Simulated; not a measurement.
**MgO (Periclase, Fm-3m): phonon inputs changed**

Wanted: the effect of changed and faulty phonon settings on MgO (Periclase, Fm-3m).

Main program and level: unnamed code; DFT LDA, scalar-relativistic, plane waves, PAW.

The database entry behind the starting cell differs from later determinations by our own check (about 0.1 % long), so it need not match the best structure at ambient conditions.

## 1. Set-up

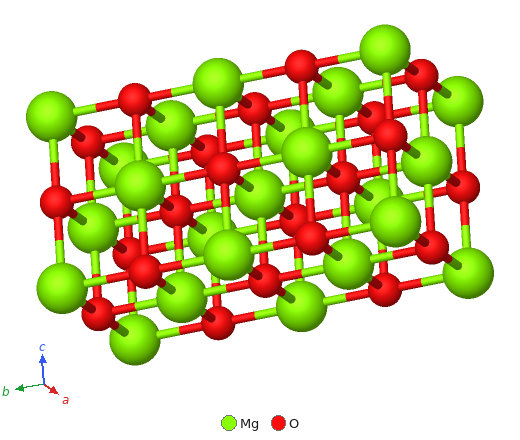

The cell as given, from a free direction (magnesium green, oxygen red). 1×2×1 cells are drawn. This picture shows the conventional cell, with its axes. Some periodic images of atoms are drawn too.

Coordinates:

```cif
data_structure
_symmetry_space_group_name_H-M 'P 1'
_symmetry_Int_Tables_number 1
_cell_length_a 2.9410
_cell_length_b 2.9410
_cell_length_c 2.9410
_cell_angle_alpha 60.000
_cell_angle_beta 60.000
_cell_angle_gamma 60.000
_cell_volume 17.99
loop_
_atom_site_label
_atom_site_type_symbol
_atom_site_fract_x
_atom_site_fract_y
_atom_site_fract_z
_atom_site_occupancy
Mg1 Mg 0.00000 0.00000 0.00000 1
O2 O 0.50000 0.50000 0.50000 1
```

## 2. Modes at Γ

The cell comes from relaxations at this level that are not shown. The zone centre comes first: it holds the modes that light can see, as far as symmetry allows. The response to a homogeneous field gives the Born charges and the dielectric tensor, and its change with displacement the Raman tensors.

Input file input.yaml:

```yaml
crystal:
  lattice:
    - [0.0, 2.079589901, 2.079589901]
    - [2.079589901, 0.0, 2.079589901]
    - [2.079589901, 2.079589901, 0.0]
  atoms:
    - { symbol: Mg, position: [0.0, 0.0, 0.0] }
    - { symbol: O, position: [0.5, 0.5, 0.5] }
kpoints:
  mp_grid: { grid: [8, 8, 8] }
hamiltonian:
  xc: lda
scf:
  occupations: { method: fixed }
output:
  eigenvalues: true
phonons:
  method: dfpt
  dielectric: true
  rigid_motions: translations
  raman: true
```

On the command line:

```
> dft run input.yaml --threads 4 --pin off --max-ram 7168MiB --backend cpu --events-out ev --progress --plain --runs-dir out
```

Numbers of over 12 decimals in the logs are rounded to 6 here.

What it wrote:

```text
Engine: dft, aarch64-unknown-linux-gnu
Pseudopotentials: kind: paw
Pseudopotential: Mg, paw, valence charge 10, recommended cutoff 420 eV (normal), Mg.paw
Pseudopotential: O, paw, valence charge 6, recommended cutoff 420 eV (normal), O.paw
Functional definition: SPW92
  exchange = slater_x
  correlation = pw_c
Crystal: 2 atoms, lattice volume = 17.987 Å³
Basis set: ecut = 420 eV, 339 PW (Γ), exchange–correlation on 40×40×40 points (8 copies of the dense FFT grid, shifted against one another)
Bands: 12, of which v1, the nominal top of the filled ones, is band 8 counted from 1 (7 counted from 0)
Symmetry: 48 space group operations
k-points: 59 of 512 (irreducible under 8 space group operations, time reversal used)
Non-local potential: Mg, projectors of the file, l = 0: 3, l = 1: 2, l = 2: 1
Non-local potential: O, projectors of the file, l = 0: 2, l = 1: 2, l = 2: 1
PAW form: soft (Blöchl's): semilocal exchange-correlation on the pseudo side does not see the compensation charge
PAW frozen core: Mg, regenerated for the run's functional, and the local potential with it (the file was generated under x = pbe(κ = 0.804, μ = 0.219515), c = pbe(β = 0.066725))
PAW frozen core: O, regenerated for the run's functional, and the local potential with it (the file was generated under x = pbe(κ = 0.804, μ = 0.219515), c = pbe(β = 0.066725))
PAW one-centre angular grid: Mg, 110 points (default); XC on 64 Gauss nodes
PAW one-centre angular grid: O, 110 points (default); XC on 64 Gauss nodes
Initial density: superposition of atomic densities (neutral atoms: chi_scale 0, normalization atom), corrected by the library's trained network
Initial wavefunctions: pseudopotential atomic-orbital guess
Functional: x = slater, c = lda
SCF iter   1: F=—  HF=-2460.083333 eV  |F-HF|=—  |Δ(HF+E_count)|=         —  Δρ=1.80e-2  dr2=4.59e-2  ethr=1.77e-3  ⟨swp⟩=4.7  Hψ=3725  notcnv=0  defer=97
preconditioner: auto → none  [insulator: Δε(μ)=4.882 eV  Ē_g=18.542 eV  n_scr=8 (ndim 8)  ℏωp=24.8 eV  f_vac=0.000  ε∞_Penn≈2.8]
SCF iter   2: F=—  HF=-2460.068420 eV  |F-HF|=—  |Δ(HF+E_count)|=   1.49e-2  Δρ=8.91e-3  dr2=7.36e-3  ethr=2.87e-4  ⟨swp⟩=2.5  Hψ=1478  notcnv=0  defer=116
SCF iter   3: F=—  HF=-2460.065721 eV  |F-HF|=—  |Δ(HF+E_count)|=   2.70e-3  Δρ=1.95e-3  dr2=3.79e-4  ethr=4.60e-5  ⟨swp⟩=2.0  Hψ=1040  notcnv=0  defer=116
SCF iter   4: F=—  HF=-2460.065505 eV  |F-HF|=—  |Δ(HF+E_count)|=   2.16e-4  Δρ=4.20e-4  dr2=1.40e-5  ethr=2.37e-6  ⟨swp⟩=2.1  Hψ=1208  notcnv=0  defer=107
SCF iter   5: F=—  HF=-2460.065496 eV  |F-HF|=—  |Δ(HF+E_count)|=   8.57e-6  Δρ=2.53e-5  dr2=7.24e-8  ethr=8.72e-8  ⟨swp⟩=2.0  Hψ=1124  notcnv=0
SCF iter   6: F=—  HF=-2460.065497 eV  |F-HF|=—  |Δ(HF+E_count)|=   4.56e-7  Δρ=2.31e-6  dr2=5.01e-10  ethr=4.52e-10  ⟨swp⟩=2.2  Hψ=1182  notcnv=0
SCF iter   7: F=-2460.065497 eV  HF=-2460.065497 eV  |F-HF|=0.00e0  |Δ(HF+E_count)|=  3.27e-11  Δρ=6.57e-8  dr2=4.78e-13  ethr=1.00e-12  ⟨swp⟩=6.6  Hψ=3405  notcnv=0
SCF 1 converged in 7 iterations: F = -2460.065497 eV  dr2 = 4.78e-13
  greatest PAW one-centre occupation: 1.000 electrons in one spin orbital (limit 2), on the Mg atom at site 0 (counted from 0), in its partial waves of l = 1
DFPT response loops at Γ: preconditioner auto → none (the input reference at scf.mixing.eps_inf says where Resta's filter doesn't serve); β = 0.50; Broyden in place of MSR1
── the response to a field inside a basis, on 10×10×10 k-points: an SCF that follows is theirs, and a resumed run solves both again ──
Bands: 9, of which v1, the nominal top of the filled ones, is band 8 counted from 1 (7 counted from 0)
k-points: 110 of 1000 (irreducible under 12 space group operations)
Initial density: handed on by an earlier stage of this run
Initial wavefunctions: pseudopotential atomic-orbital guess (no wavefunctions were taken with the density)
Eigensolver: Dense (110 Hₖ)
SCF iter   1: F=—  HF=-2460.070911 eV  |F-HF|=—  |Δ(HF+E_count)|=         —  Δρ=1.19e-3  dr2=3.53e-5  ethr=1.00e-1
preconditioner: auto → none  [insulator: Δε(μ)=5.228 eV  Ē_g=14.769 eV  n_scr=8 (ndim 8)  ℏωp=24.8 eV  f_vac=0.000  ε∞_Penn≈3.8]
SCF iter   2: F=—  HF=-2460.070904 eV  |F-HF|=—  |Δ(HF+E_count)|=   6.89e-6  Δρ=5.43e-4  dr2=1.17e-5  ethr=2.21e-7
SCF iter   3: F=—  HF=-2460.070903 eV  |F-HF|=—  |Δ(HF+E_count)|=   7.30e-7  Δρ=2.44e-4  dr2=2.25e-6  ethr=7.33e-8
SCF iter   4: F=—  HF=-2460.070903 eV  |F-HF|=—  |Δ(HF+E_count)|=   4.69e-7  Δρ=1.52e-5  dr2=1.06e-8  ethr=1.41e-8
SCF iter   5: F=-2460.070903 eV  HF=-2460.070903 eV  |F-HF|=3.23e-11  |Δ(HF+E_count)|=   1.60e-9  Δρ=5.12e-7  dr2=1.66e-11  ethr=6.60e-11
SCF 1 converged in 5 iterations: F = -2460.070903 eV  dr2 = 1.66e-11
DFPT response loops at Γ: mixed as the last ones told, above
DFPT response loops at Γ: mixed as the last ones told, above
SCF converged after 7 iterations
Free energy (F): -2460.065497 eV
Harris-Foulkes:  -2460.065497 eV  (|F-HF|=0.00e0)
Internal energy: -2460.065497 eV  (E = F + TS)
E sigma→0 (E₀):  -2460.065497 eV
Fermi energy:    8.240623 eV
--- Per-component energies (eV) ---
  E_band       = -287.655507
  E_kinetic    = 255.767688
  E_local      = -1577.305344  (includes V_loc(G=0)·N_el)
  E_nonlocal   = 145.613230
  E_hartree    = 543.384519
  E_xc         = -104.028747
  E_vxc        = -134.275655  (∫ρ·V_xc dr)
  E_paw        = -417.986449  (= ΣΔE_a)
  E_vpaw       = -64.227115  (= ΣTr[D̂ρ^β])
  E_aug_tail   = 0.002646  (compensation charges beyond the density's cutoff)
  E_ewald      = -1305.760439
  E_core_change = 0.247401  (= ΣΔE_core)
  E_smearing   = -0.000000  (= −TS)
  E_closure    = 0.000000  (closes the sum)
  Σ components = -2460.065497   (vs F -2460.065497, Δ=0.00e0)
--- Band table (eV; the first three rows and the last of 59) ---
  k-point 0: bands = [... 4 lower, -8.9620, 8.2406, 8.2406, 8.2406, 13.2752, 23.9944, 23.9944, 23.9944]
  k-point 1: bands = [... 4 lower, -8.7744, 7.2639, 8.1293, 8.1293, 14.1752, 22.3273, 24.3718, 24.3718]
  k-point 2: bands = [... 4 lower, -8.2850, 5.4804, 7.8720, 7.8720, 15.5727, 20.8424, 24.9255, 24.9255]
  k-point 58: bands = [... 4 lower, -7.1551, 5.1349, 5.1349, 6.3662, 19.9523, 19.9523, 20.5818, 24.0026]
--- Phonons (Γ-DFPT): 2 representative perturbations + reference, on 59 of 512 k-points (Σ response iterations 6) ---
  k mesh reduced under 8 symmetry operations, with k and −k counted as one. Each operation leaves every solved perturbation unchanged. A smaller set is not considered because the run solves the response to a homogeneous field
  ASR residual: 5.412e-5 → 0.000e0 eV/Å²; symmetrization residual: 1.581e-6 eV/Å²
  ASR residual per site (eV/Å²): 1.06e-5 5.41e-5
  Γ frequencies (cm⁻¹): 0.00 0.00 0.00 408.44 408.44 408.44
  ε∞ (high-frequency dielectric tensor):
        3.183145     0.000000    -0.000000
        0.000000     3.183145    -0.000000
       -0.000000    -0.000000     3.183145
  ε⁰ (static dielectric tensor: ions relaxed, cell fixed):
        9.758195    -0.000000     0.000000
       -0.000000     9.758195     0.000000
        0.000000     0.000000     9.758195
  ε⁰ − ε∞ (ionic part):
        6.575050    -0.000000     0.000000
       -0.000000     6.575050     0.000000
        0.000000     0.000000     6.575050
  softest optical mode at Γ: 408.44 cm⁻¹; the repairs (sum rule, projections) moved no ω² at Γ by more than (1.04 cm⁻¹)²
  Born effective charges Z* (e; rows j = field, columns β = displacement):
    site 0:
         1.96682    0.00000    0.00000
        -0.00000    1.96682   -0.00000
         0.00000    0.00000    1.96682
    site 1:
        -1.96682   -0.00000   -0.00000
         0.00000   -1.96682    0.00000
        -0.00000   -0.00000   -1.96682
  Z* charge neutrality: 4.774e-4 e pre-enforcement
  solved inside a basis spanned on kpoints, on 10×10×10 k-points: ε∞ is read to err by 6.9e-3, Z* by 1.1e-2 e (field_mesh: kpoints solves on kpoints); Z* is corrected for what the basis lacks
  Raman tensors (in the event stream and the table raman_tensors.tsv): an entry may err by 1.3e-4 Å², one of the second-order susceptibility by 7.9e-21 pm/V (basis, points and sum rule); their sum over the sites missed zero by 6.755e-23 Å² ahead of its enforcement
  optical modes at Γ without the LO–TO term, one row a degenerate level:
      ω (cm⁻¹)  modes    IR ((D/Å)²/amu)  static Raman (Å⁴/amu)  depolarisation
        408.44      3            27.7506                 0.0000               —
  optical modes at Γ + LO–TO along q̂ = [1.0000, 0.0000, 0.0000]:
      ω (cm⁻¹)  modes    IR ((D/Å)²/amu)  static Raman (Å⁴/amu)  depolarisation
        408.44      2            18.5004                 0.0000               —
        715.12      1             9.2502                 0.0000               —
  optical modes at Γ + LO–TO along q̂ = [0.0000, 1.0000, 0.0000]:
      ω (cm⁻¹)  modes    IR ((D/Å)²/amu)  static Raman (Å⁴/amu)  depolarisation
        408.44      2            18.5004                 0.0000               —
        715.12      1             9.2502                 0.0000               —
  optical modes at Γ + LO–TO along q̂ = [0.0000, 0.0000, 1.0000]:
      ω (cm⁻¹)  modes    IR ((D/Å)²/amu)  static Raman (Å⁴/amu)  depolarisation
        408.44      2            18.5004                 0.0000               —
        715.12      1             9.2502                 0.0000               —
```

Elapsed: 69 s, on 4 threads of Arm Neoverse N1, shared host; peak memory 0.64 GiB; 3.5 min of CPU time.

This step gave:

```yaml
gap_on_the_k_mesh: 5.035 eV
volume_per_atom: 8.994 Å³
sum_rule_residual_before_enforcement: 5.41e-5 eV/Å²
miss_of_the_charge_sum_rule: 4.77e-4 e
estimated_error_of_the_dielectric_tensor: 0.006911
estimated_error_of_the_born_charges: 0.01113 e
point_group: m-3m
highest_optical_mode_at_the_zone_centre_no_lo_to_term: 408.4 cm⁻¹
lowest_optical_zone_centre_mode: 408.4 cm⁻¹
mean_high_frequency_dielectric_constant: 3.183
largest_born_charge_third_of_the_trace: 1.967 e
mean_static_dielectric_constant: 9.758
top_of_the_zone_centre_spectrum_with_the_field: 715.1 cm⁻¹
```

Without the LO-TO term. Patterns of degenerate modes are one choice out of their space. Modes at Γ, with each element's share of the kinetic energy:

| mode | frequency (cm⁻¹) | symmetry | Mg % | O % |
| --- | --- | --- | --- | --- |
| 1 | 0.0 | acoustic | 60 | 40 |
| 2 | 0.0 | acoustic | 60 | 40 |
| 3 | 0.0 | acoustic | 60 | 40 |
| 4 | 408.4 | T1u | 40 | 60 |
| 5 | 408.4 | T1u | 40 | 60 |
| 6 | 408.4 | T1u | 40 | 60 |

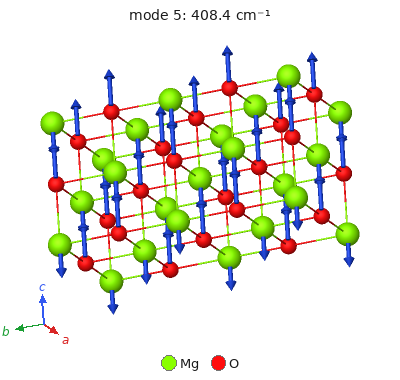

Displacement patterns of mode 5 at Γ; arrows are exaggerated. 1×2×1 conventional cells are drawn. Some periodic images of atoms are drawn too.

Before it was imposed, the acoustic sum rule was missed by 5.4e-5 eV/Å² and the charge sum rule by 4.8e-4 e. Small misses are needed for a sound result but don't prove that mesh and cutoff are converged. The lowest optical mode is real, 408 cm⁻¹.

## 3. The dispersion

Stability and thermal properties need the whole zone. Linear response on a 4×4×4 q mesh gives force constants as far as a supercell of that size would, and the tensors from the zone-centre run are typed in so that the long-range dipole term is interpolated apart.

input.yaml, the sections that differ from step 2:

```yaml
phonons:
  method: dfpt
  qmesh: [4, 4, 4]
  temperatures: { t_max: 1000, t_step: 50 }
  qpath:
    path:
      - [[0.0, 0.0, 0.0], [0.5, 0.0, 0.5], [0.625, 0.25, 0.625]]
      - [[0.375, 0.375, 0.75], [0.0, 0.0, 0.0], [0.5, 0.5, 0.5], [0.5, 0.25, 0.75], [0.5, 0.0, 0.5]]
    npoints: 10
  non_analytic_term:
    high_frequency_dielectric_tensor: [[3.1831, 0.0, 0.0], [0.0, 3.1831, 0.0], [0.0, 0.0, 3.1831]]
    born_effective_charges:
      - { species: Mg, tensor: [[1.9668, 0.0, 0.0], [0.0, 1.9668, 0.0], [0.0, 0.0, 1.9668]] }
      - { species: O, tensor: [[-1.9668, 0.0, 0.0], [0.0, -1.9668, 0.0], [0.0, 0.0, -1.9668]] }
    source: "zone-centre run at this cell"
# crystal, kpoints, hamiltonian, scf, output: as in step 2
```

What it wrote:

```text
[...]
Crystal: 2 atoms, lattice volume = 17.987 Å³
Basis set: ecut = 420 eV, 339 PW (Γ), exchange–correlation on 40×40×40 points (8 copies of the dense FFT grid, shifted against one another)
Bands: 12, of which v1, the nominal top of the filled ones, is band 8 counted from 1 (7 counted from 0)
Symmetry: 48 space group operations
k-points: 29 of 512
[...]
SCF iter   1: F=—  HF=-2460.083324 eV  |F-HF|=—  |Δ(HF+E_count)|=         —  Δρ=1.80e-2  dr2=4.58e-2  ethr=1.77e-3  ⟨swp⟩=4.7  Hψ=1833  notcnv=0  defer=47
[...]
SCF iter   7: F=-2460.065497 eV  HF=-2460.065497 eV  |F-HF|=4.55e-13  |Δ(HF+E_count)|=  4.96e-11  Δρ=6.36e-8  dr2=4.14e-13  ethr=1.00e-12  ⟨swp⟩=5.0  Hψ=1790  notcnv=0
SCF 1 converged in 7 iterations: F = -2460.065497 eV  dr2 = 4.14e-13
[...]
NSCF: frozen V_eff on 29 k-points
[...]
DFPT response loops at q = (0, 0, 0) (fractional): preconditioner auto → none (the input reference at scf.mixing.eps_inf says where Resta's filter doesn't serve); β = 0.50; Broyden in place of MSR1
[...]
SCF converged after 7 iterations
Free energy (F): -2460.065497 eV
[...]
Internal energy: -2460.065497 eV  (E = F + TS)
E sigma→0 (E₀):  -2460.065497 eV
Fermi energy:    8.240622 eV
[...]
--- Band table (eV; the first three rows and the last of 29) ---
  k-point 0: bands = [... 4 lower, -8.9620, 8.2406, 8.2406, 8.2406, 13.2752, 23.9944, 23.9944, 23.9944]
  k-point 1: bands = [... 4 lower, -8.7744, 7.2639, 8.1293, 8.1293, 14.1752, 22.3273, 24.3718, 24.3718]
  k-point 2: bands = [... 4 lower, -8.2850, 5.4804, 7.8720, 7.8720, 15.5727, 20.8424, 24.9255, 24.9255]
  k-point 28: bands = [... 4 lower, -7.1551, 5.1349, 5.1349, 6.3662, 19.9523, 19.9523, 20.5818, 24.0026]
--- Phonons (Γ-DFPT): 2 representative perturbations + reference (Σ response iterations 6) ---
  ASR residual: 5.266e-5 → 0.000e0 eV/Å²; symmetrization residual: 1.919e-6 eV/Å²
  ASR residual per site (eV/Å²): 1.16e-5 5.27e-5
  Γ frequencies (cm⁻¹): 0.00 0.00 0.00 408.44 408.44 408.44
--- Phonons (arbitrary-q DFPT): 8 irreducible q on the 4×4×4 mesh ---
  q = [0.0000, 0.0000, 0.0000] (star 1, of the zone-centre solve; hermiticity 6.48e-7, symmetrization 8.80e-13): 0.00 0.00 0.00 408.44 408.44 408.44
  q = [0.0000, 0.0000, 0.2500] (star 8, 2 solved perturbations on 288 of 512 k-point pairs; hermiticity 2.33e-7, symmetrization 1.17e-7): 187.40 187.40 329.72 398.06 398.06 681.12
[...]
q = [0.0000, 0.2500, 0.2500] (star 6, 4 solved perturbations in 528 linear systems a pass and spin channel, the states on 164 of 512 k-point pairs; hermiticity 1.60e-7, symmetrization 1.01e-8): 218.65 218.65 334.86 432.37 432.37 624.92
[...]
sum rule: each row above includes the acoustic sum rule's correction from the zone centre's row sums; it moved no ω² by more than (0.95 cm⁻¹)²
  mesh force constants: q→R imaginary residual 2.13e-18; ASR residual 5.266e-5 → 0.000e0 eV/Å²; symmetrization residual 7.105e-15 eV/Å²
  interpolated dispersion: 63 rows × 6 modes
  density of states and harmonic sums: on the 28×28×28 q-mesh, interpolated from the force constants of a 4×4×4 supercell (with the dipole–dipole term of supplied tensors)
  largest difference from the sums on the solved wave vectors: F 7.67e-3 eV, S 1.18e-5 and C_V 3.95e-6 eV/K
  zero-point energy: 0.150132 eV/cell   skipped modes (ω ≤ 0): 3   left out of the sums: 2.28e-5 of the cell's modes: C_V's classical limit lies that fraction below 3 k_B per atom; for a crystal, a wire or a layer, F and S can be off by more, and a phonons.interpolated_qmesh denser along its periods is the remedy for the sampling
```

The job ended after 48 s (4 threads; peak memory 0.51 GiB).

This step gave:

```
sum-rule residual before enforcement                    : 5.27e-5 eV/Å²
lowest frequency on the path                            : 0 cm⁻¹
highest frequency on the path or at a solved wavevector : 715.1 cm⁻¹
mean frequency                                          : 403.6 cm⁻¹
Debye temperature (second moment)                       : 780 K
logarithmic mean frequency                              : 385.3 cm⁻¹
lowest mode on the q mesh (acoustic modes at Γ apart)   : 187.4 cm⁻¹
zero-point energy per atom                              : 75.07 meV
heat capacity at 300 K                                  : 18.29 J/(mol atoms K)
vibrational entropy at 300 K                            : 13.37 J/(mol atoms K)
```

Frequencies (cm⁻¹) solved at each irreducible wavevector; negative means imaginary. Frequencies by wavevector, by row:

| q in reciprocal lattice units | star | mode 1 | mode 2 | mode 3 | mode 4 | mode 5 | mode 6 |
| --- | --- | --- | --- | --- | --- | --- | --- |
| 0 0 0 | 1 | 0 | 0 | 0 | 408.4 | 408.4 | 408.4 |
| 0 0 0.25 | 8 | 187.4 | 187.4 | 329.7 | 398.1 | 398.1 | 681.1 |
| 0 0 -0.5 | 4 | 284.2 | 284.2 | 370.3 | 370.3 | 551.5 | 575 |
| 0 0.25 0.25 | 6 | 218.7 | 218.7 | 334.9 | 432.4 | 432.4 | 624.9 |
| 0 0.25 -0.5 | 24 | 284.8 | 335.4 | 420.4 | 446.4 | 454.6 | 560.8 |
| 0 0.25 -0.25 | 12 | 274.7 | 323.6 | 379.4 | 419.4 | 468.7 | 591.9 |
| 0 -0.5 -0.5 | 3 | 292.2 | 292.2 | 432 | 457.3 | 457.3 | 553.3 |
| 0.25 -0.5 -0.25 | 6 | 352.9 | 381.5 | 381.5 | 448.8 | 506.4 | 506.4 |

Symmetry leaves 8 wavevectors to solve. The lowest mode among them, the acoustic zeros apart, lies at q = (0, 0, 0.25) and is real, 187 cm⁻¹.

## 4. Test: a supercell key

The change under test: a supercell key. Against the base run the input also has no typed dielectric and Born tensors, no q mesh and a cap on SCF iterations.

input.yaml, the sections that differ from step 3:

```yaml
scf:
  occupations: { method: fixed }
  max_iter: 100
phonons:
  method: dfpt
  supercell: [2, 2, 2]
# crystal, kpoints, hamiltonian, output: as in step 3
```

What it wrote:

```text
Error: invalid value for `phonons.supercell`: set with method: dfpt — a finite-displacement knob: the key is read under method: fd alone, which displaces atoms in that supercell; dfpt displaces nothing. How far the force constants reach is set under fd by supercell's repeats or qmesh's divisions, and under dfpt by the divisions of qmesh, the mesh of wave vectors that it solves, the costly one; without qmesh dfpt forms no density of states and no thermodynamic sums. Remove supercell
```

Wall time 0.05 s (4 threads); peak memory 0.24 GiB.

The program refused the input before any cycle.

The program's message: “Error: invalid value for `phonons.supercell`: set with method: dfpt — a finite-displacement knob: the key is read under method: fd alone, which displaces atoms in that supercell; dfpt displaces nothin …”

The fault put into the input: a supercell asked of linear response.

[end of part 1 of 2]

[Logs are printed without paths, hosts, clocks, repeated set-up lines and the standing remarks that a program may print on its own settings, such as how far it seeks lower states.]

[Hosts, paths, dates, database ids (printed as entryN), source tags and the programs' standing remarks are cut or masked in the printed files.]
